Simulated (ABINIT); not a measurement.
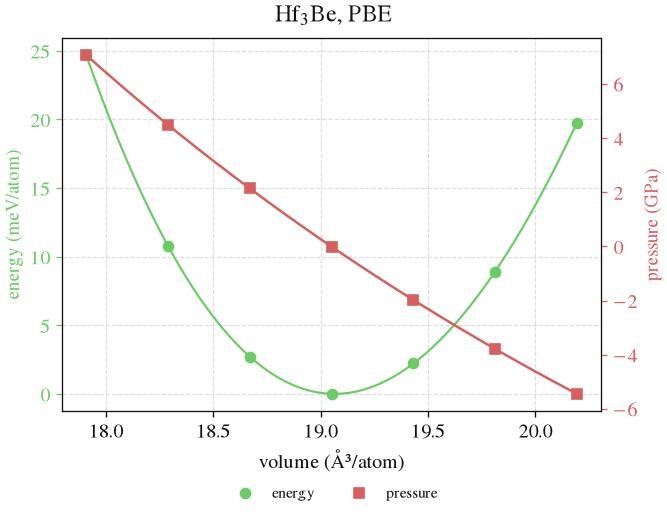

The figure shows the energy and pressure against volume for Hf₃Be, space group I4/mmm (No. 139).

Cell as given: a = 5.263 Å, b = 5.263 Å, c = 5.263 Å, α = 133.16°, β = 133.16°, γ = 68.40°; 4 atoms.

Computed with ABINIT 10.8.3: plane-wave DFT, no spin polarisation; energies at scaled volumes of the given cell, shape and fractions fixed, counted from the fit's minimum, third-order Birch-Murnaghan fit. Level: PBE.

- k mesh: 9×9×9
- occupations: Fermi–Dirac
- smearing width: 0.05 eV
- potentials: JTH PAW PBE v2.0
- wave cutoff: 517 eV
- program settings: ecut fine grid 1034.03 eV

### What equilibrium volume and bulk modulus follow from the curve?

A third-order Birch–Murnaghan fit gives V0 = 19.07 Å³/atom, B0 = 103 GPa and B′ = 3.3.

### How does the pressure vary with volume?

It falls from 7.07 GPa at volume 17.91 Å³/atom to −5.45 GPa at 20.19 Å³/atom, and changes sign near 19.05 Å³/atom.

Keep in mind: pressures at fixed basis lie under the slope of the energies; shape and atomic fractions are frozen while scaling, which makes layered, chain and framework solids too stiff.

Time and hardware: the PBE equation of state behind this (4 atoms in its input) took 19 min on one thread of Arm Neoverse V2. The command was `abinit run.abi > log 2>&1`. The host was shared with other jobs.
